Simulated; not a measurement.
## Band extrema and thermoelectric coefficients of TiO2

Aim: where do the bands of TiO2 have their extrema, how heavy are electrons and holes, and what Seebeck coefficient follows?

Method: DFT PBEsol, scalar-relativistic, plane waves, PAW; PAW set soft_1.

**1. Starting point**

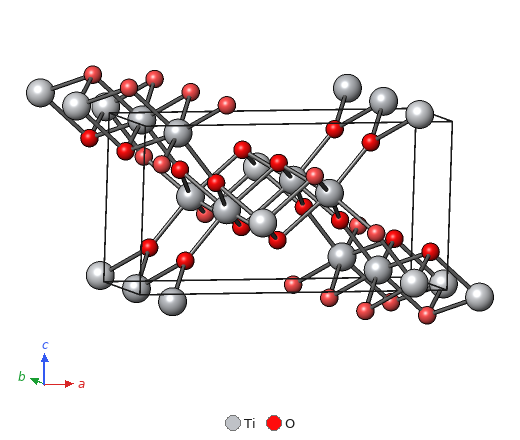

The starting structure, seen slightly off an axis (titanium light grey, oxygen red). 1×2×1 cells are drawn. Some periodic images of atoms are drawn too.

**2. A first look on a coarse mesh**

A coarse mesh with broad smearing shows cheaply whether there is a gap and how far the cell is from rest. The later settings follow from it.

Contents of input.yaml:

```yaml
crystal:
  lattice:
    - [9.459, 0.0, 0.0]
    - [0.0, 2.9585, 0.0]
    - [0.0, 0.0, 4.9022]
  atoms:
    - { symbol: Ti, position: [0.1369, 0.25, 0.93537] }
    - { symbol: Ti, position: [0.8631, 0.75, 0.06463] }
    - { symbol: Ti, position: [0.3631, 0.75, 0.43537] }
    - { symbol: Ti, position: [0.6369, 0.25, 0.56463] }
    - { symbol: O, position: [0.2663, 0.25, 0.6365] }
    - { symbol: O, position: [0.7337, 0.75, 0.3635] }
    - { symbol: O, position: [0.2337, 0.75, 0.1365] }
    - { symbol: O, position: [0.7663, 0.25, 0.8635] }
    - { symbol: O, position: [0.9724, 0.25, 0.2084] }
    - { symbol: O, position: [0.0276, 0.75, 0.7916] }
    - { symbol: O, position: [0.5276, 0.75, 0.7084] }
    - { symbol: O, position: [0.4724, 0.25, 0.2916] }
kpoints:
  mp_grid: { grid: [2, 6, 4] }
hamiltonian:
  xc: pbesol
  pseudopotentials: { kind: paw, paw: { folder: soft_1 }, xc_functional: pbe }
scf:
  occupations: { method: gaussian, width: 0.1 }
output:
  forces: true
  stress: true
  eigenvalues: true
basis:
  ecutwfc: 600.0
```

Launch:

```console
dft run input.yaml --threads 4 --pin off --max-ram 16384MiB --backend cpu --events-out ev --progress --plain --runs-dir out
```

Numbers of over 12 decimals in the logs are rounded to 6 here.

The program printed:

```text
Engine: dft, aarch64-unknown-linux-gnu
Pseudopotentials: kind: paw
Pseudopotential: Ti, paw, valence charge 12, recommended cutoff 420 eV (normal), soft_1/Ti.paw
Pseudopotential: O, paw, valence charge 6, recommended cutoff 420 eV (normal), soft_1/O.paw
Functional definition: PBEsol
  exchange = pbesol_x
  correlation = pbesol_c
Crystal: 12 atoms, lattice volume = 137.185 Å³
Basis set: ecut = 600 eV, 4569 PW (Γ), exchange–correlation on 160×48×80 points (8 copies of the dense FFT grid, shifted against one another)
Bands: 60, of which v1, the nominal top of the filled ones, is band 48 counted from 1 (47 counted from 0)
Symmetry: 8 space group operations
Space group: Pnma (ITA 62), of the structure as read, at distance tolerance 5.2e-5 Å
k-points: 24 of 48
Non-local potential: Ti, projectors of the file, l = 0: 3, l = 1: 2, l = 2: 3, l = 3: 1
Non-local potential: O, projectors of the file, l = 0: 2, l = 1: 2, l = 2: 1
PAW form: soft (Blöchl's): semilocal exchange-correlation on the pseudo side does not see the compensation charge
PAW frozen core: Ti, regenerated for the run's functional, and the local potential with it (the file was generated under x = pbe(κ = 0.804, μ = 0.219515), c = pbe(β = 0.066725))
PAW frozen core: O, regenerated for the run's functional, and the local potential with it (the file was generated under x = pbe(κ = 0.804, μ = 0.219515), c = pbe(β = 0.066725))
PAW one-centre angular grid: Ti, 590 points (default); XC on 64 Gauss nodes
PAW one-centre angular grid: O, 110 points (default); XC on 64 Gauss nodes
Initial density: superposition of atomic densities (chi_scale 0.1, normalization cell, long waves kept (reshape's long-wave potential 0.02 eV rms))
Initial wavefunctions: pseudopotential atomic-orbital guess
Functional: x = pbesol(κ = 0.804, μ = 0.123457), c = pbesol(β = 0.046)
SCF iter   1: F=—  HF=-14399.638842 eV  |F-HF|=—  |Δ(HF+E_count)|=         —  Δρ=5.05e-2  dr2=4.28e0  ethr=3.10e-3  ⟨swp⟩=5.2  Hψ=4951  notcnv=0
preconditioner: auto → Resta (q_TF=auto, 2.571 Å⁻¹)  ε∞=8.3  [insulator: Δε(μ)=2.344 eV  Ē_g=9.356 eV  σ=0.100 eV  W_gap=1.00  n_scr=44 (ndim 8)  ℏωp=25.4 eV  f_vac=0.006  D(μ)=0.00/eV (n_scr^D=0)  ε∞_Penn≈8.3]
SCF iter   2: F=—  HF=-14399.167219 eV  |F-HF|=—  |Δ(HF+E_count)|=   4.72e-1  Δρ=3.08e-2  dr2=1.76e0  ethr=3.10e-3  ⟨swp⟩=2.2  Hψ=1940  notcnv=0  defer=125
SCF iter   3: F=—  HF=-14398.798443 eV  |F-HF|=—  |Δ(HF+E_count)|=   3.69e-1  Δρ=6.54e-3  dr2=8.93e-2  ethr=1.83e-3  ⟨swp⟩=2.0  Hψ=2236  notcnv=0  defer=128
SCF iter   4: F=—  HF=-14398.809828 eV  |F-HF|=—  |Δ(HF+E_count)|=   1.14e-2  Δρ=2.39e-3  dr2=1.50e-2  ethr=9.30e-5  ⟨swp⟩=2.2  Hψ=1940  notcnv=0  defer=128
SCF iter   5: F=—  HF=-14398.817031 eV  |F-HF|=—  |Δ(HF+E_count)|=   7.20e-3  Δρ=9.95e-4  dr2=1.94e-3  ethr=1.56e-5  ⟨swp⟩=2.0  Hψ=1949  notcnv=0  defer=80
automatic band count: iteration 5 solves 58 bands in place of 60: the levels show a gap, and the empty bands left out lie too high to hold charge; the band table lists the bands solved (type scf.n_extra_bands for more)
SCF iter   6: F=—  HF=-14398.818240 eV  |F-HF|=—  |Δ(HF+E_count)|=   1.21e-3  Δρ=2.61e-4  dr2=8.79e-5  ethr=2.02e-6  ⟨swp⟩=2.0  Hψ=1936  notcnv=0  defer=80
SCF iter   7: F=—  HF=-14398.818217 eV  |F-HF|=—  |Δ(HF+E_count)|=   2.26e-5  Δρ=6.47e-5  dr2=9.88e-6  ethr=9.15e-8  ⟨swp⟩=2.0  Hψ=2158  notcnv=0  defer=80
SCF iter   8: F=—  HF=-14398.818221 eV  |F-HF|=—  |Δ(HF+E_count)|=   3.67e-6  Δρ=1.90e-5  dr2=6.20e-7  ethr=1.03e-8  ⟨swp⟩=2.0  Hψ=1887  notcnv=0  defer=80
SCF iter   9: F=—  HF=-14398.818221 eV  |F-HF|=—  |Δ(HF+E_count)|=   2.30e-7  Δρ=8.15e-6  dr2=1.11e-7  ethr=1.04e-10  ⟨swp⟩=11.6  Hψ=6200  notcnv=0
SCF iter  10: F=-14398.818221 eV  HF=-14398.818221 eV  |F-HF|=2.20e-9  |Δ(HF+E_count)|=   5.29e-8  Δρ=3.79e-6  dr2=1.45e-8  ethr=1.04e-10  ⟨swp⟩=4.1  Hψ=4517  notcnv=0
SCF 1 converged in 10 iterations: F = -14398.818221 eV  dr2 = 1.45e-8
  greatest PAW one-centre occupation: 0.998 electrons in one spin orbital (limit 2), on the Ti atom at site 3 (counted from 0), in its partial waves of l = 0
SCF converged after 10 iterations
Free energy (F): -14398.818221 eV
Harris-Foulkes:  -14398.818221 eV  (|F-HF|=2.20e-9)
Internal energy: -14398.818221 eV  (E = F + TS)
E sigma→0 (E₀):  -14398.818221 eV
Fermi energy:    8.322190 eV
--- Per-component energies (eV) ---
  E_band       = -936.169281
  E_kinetic    = 2453.132700
  E_local      = -7564.420388  (includes V_loc(G=0)·N_el)
  E_nonlocal   = 654.230170
  E_hartree    = 2925.126792
  E_xc         = -1027.598434
  E_vxc        = -1306.992088  (∫ρ·V_xc dr)
  E_paw        = -5313.001669  (= ΣΔE_a)
  E_vpaw       = -1022.377796  (= ΣTr[D̂ρ^β])
  E_aug_tail   = 0.001465  (compensation charges beyond the density's cutoff)
  E_ewald      = -6527.128698
  E_core_change = 0.839841  (= ΣΔE_core)
  E_smearing   = -0.000000  (= −TS)
  E_closure    = 0.000000  (closes the sum)
  Σ components = -14398.818221   (vs F -14398.818221, Δ=0.00e0)
--- Forces (eV/Å), atoms counted from 1 ---
  atom   1  Ti    -0.29950546     0.00000000    -0.18999858
  atom   2  Ti     0.29950546     0.00000000     0.18999858
  atom   3  Ti     0.29950546     0.00000000    -0.18999858
  atom   4  Ti    -0.29950546     0.00000000     0.18999858
  atom   5  O      0.07388910     0.00000000    -0.00776443
  atom   6  O     -0.07388910     0.00000000     0.00776443
  atom   7  O     -0.07388910     0.00000000    -0.00776443
  atom   8  O      0.07388910     0.00000000     0.00776443
  atom   9  O     -0.27475159     0.00000000    -0.55800586
  atom  10  O      0.27475159     0.00000000     0.55800586
  atom  11  O      0.27475159     0.00000000    -0.55800586
  atom  12  O     -0.27475159     0.00000000     0.55800586
  max |Σ_I F_I| component: 1.11e-16 eV/Å
--- Stress (GPa, compression-positive) ---
       -4.819608      -0.000000      -0.000000
       -0.000000      -4.827390       0.000000
       -0.000000       0.000000      -3.986639
  P = ⅓ Tr σ = -4.5445 GPa (-45.445 kbar)
--- Band table (eV; the first three rows and the last of 24) ---
  k-point 0: bands = [... 44 lower, 6.5629, 6.8155, 6.9075, 7.0752, 9.5829, 9.7624, 9.7843, 10.0218, ... 6 higher]
  k-point 1: bands = [... 44 lower, 6.4214, 6.4857, 6.7297, 6.7437, 9.6301, 9.8428, 9.8536, 9.9346, ... 6 higher]
  k-point 2: bands = [... 44 lower, 6.3239, 6.3239, 6.4160, 6.4160, 9.7597, 9.7597, 9.9264, 9.9264, ... 6 higher]
  k-point 23: bands = [... 44 lower, 6.3428, 6.3428, 6.3428, 6.3428, 9.8987, 9.8987, 9.8987, 9.8987, ... 6 higher]
```

Elapsed: 6.5 s, on 4 threads of Arm Neoverse V2, shared host; peak memory 0.74 GiB; 25 s of CPU time.

The column dr2 measures how far the density is from self-consistency, as an energy; F and HF (Harris–Foulkes) agree once it is small.

A gap read on the k-mesh alone can miss the band edges.

Numbers from this step:

| Property | Result |
| --- | --- |
| free energy | -14398.8182 eV |
| pressure | -4.545 GPa |
| energy per atom | -1199.9015 eV |
| volume per atom | 11.43 Å³/atom |
| VBM k | 0, 0, 0 |
| CBM k | 0, 0.3333, 0 |
| gap on the ground-state mesh | 2.497 eV |
| direct gap on the ground-state mesh | 2.508 eV |

Force by atom:

```csv
atom,x (eV/Å),y (eV/Å),z (eV/Å),size
Ti1,-0.300,0.000,-0.190,0.355
Ti2,0.300,0.000,0.190,0.355
Ti3,0.300,0.000,-0.190,0.355
Ti4,-0.300,0.000,0.190,0.355
O5,0.074,0.000,-0.008,0.074
O6,-0.074,0.000,0.008,0.074
O7,-0.074,0.000,-0.008,0.074
O8,0.074,0.000,0.008,0.074
O9,-0.275,0.000,-0.558,0.622
O10,0.275,0.000,0.558,0.622
O11,0.275,0.000,-0.558,0.622
O12,-0.275,0.000,0.558,0.622
```

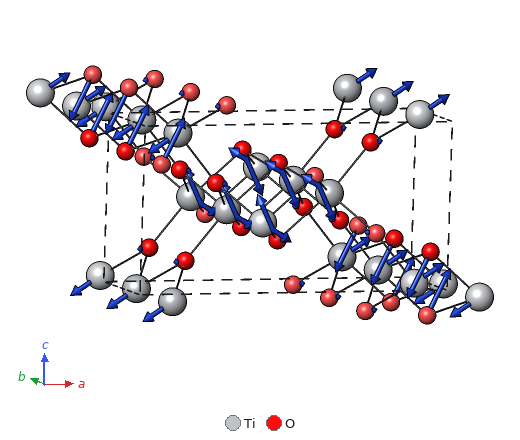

Force as arrows, the longest 0.622 eV/Å. 1×2×1 cells are drawn. Some periodic images of atoms are drawn too.

The cell starts stretched (-4.5 GPa), and the mesh shows a gap of 2.50 eV.

(Part 1 of 4 ends here.)

[Launcher and loader lines and one remark on files are left out of these logs.]

[Logs are printed without paths, hosts, clocks, repeated set-up lines and the standing remarks that a program may print on its own settings, such as how far it seeks lower states.]

[Hosts, paths, dates, database ids (printed as entryN), source tags and the programs' standing remarks are cut or masked in the printed files.]
